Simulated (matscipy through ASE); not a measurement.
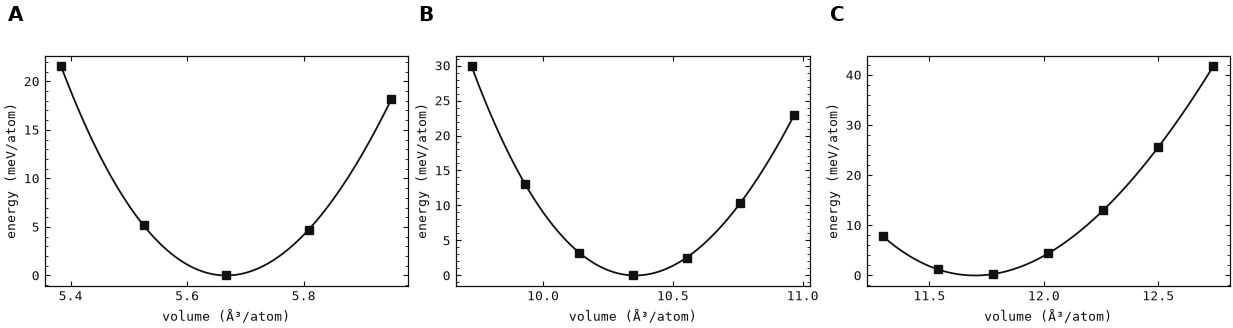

Each panel shows the energy against volume for one of these solids: C, Fd-3m (No. 227); Fe, Im-3m (No. 229); SiC, F-43m (No. 216).

How it was computed, with matscipy through ASE ASE 3.29.0, matscipy 1.3.0: interatomic potential or force field; energies at scaled volumes of the given cell, shape and fractions fixed unless a setting frees them, counted from the fit's minimum, third-order Birch-Murnaghan fit.

### Which panel belongs to which solid?

A is C (energy from 0.00 meV/atom to 21.53 meV/atom, V0 5.667 Å³/atom, B0 446 GPa); B is SiC (energy from 0.00 meV/atom to 29.88 meV/atom, V0 10.36 Å³/atom, B0 224 GPa); C is Fe (energy from 0.28 meV/atom to 41.68 meV/atom, V0 11.7 Å³/atom, B0 170 GPa).

Timing: 3 timed runs behind this took 0.84 to 1.3 s of wall time each, on one thread of various Arm Neoverse and Intel Xeon processors. The hosts were shared, so the times are rough.
